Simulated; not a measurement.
# Density of states of Cu₃Au

Auricupride (Cu₃Au), cubic, space group Pm3̄m (No. 221), with a = 3.740 Å. An r²SCAN calculation by the program (a plane-wave cutoff of 500 eV and 10 × 10 × 10 k-points); the density of states was taken on 16 × 16 × 16 k-points. Zero is the Fermi level. Much of the empty weight without a curve is what the projection leaves unassigned; the run counts them as Au 6p and Cu 4p, though other empty shells have a part in them.

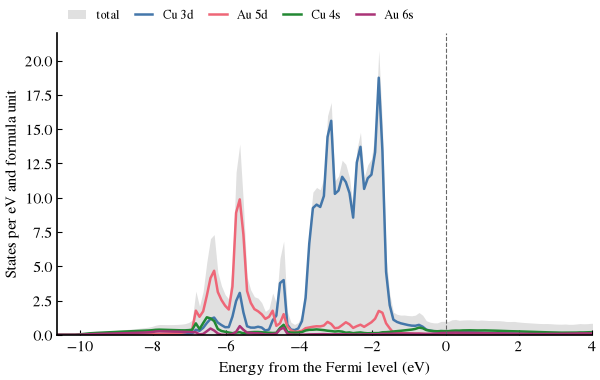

At the Fermi level lie 0.97 states per eV and formula unit, a mix of Cu 4s (28 %), Cu 3d (26 %) and Au 6s (13 %). From the Fermi level filled states run without a break down to −10.0 eV; the lowest 1 eV of this range is mostly Cu 4s (68 %) with Au 6s (31 %). The highest peak of filled states in the plot, at about −1.8 eV, is mostly Cu 3d (89 %). Between −10.0 and 0 eV lie 9.8 filled Cu 3d states per atom, on average at −2.9 eV.

r²SCAN puts filled localised shells such as Au 5d too close to the Fermi level. Spin–orbit coupling is left out; it splits the Au 5d level in two, over 1 eV apart.

Run time: 37 s on 2 threads of Arm Neoverse V1, shared host (SCF, bands and DOS, r2SCAN, Cu3Au, 4 atoms, k-mesh 10×10×10, cutoff 500 eV, dense mesh 16×16×16).
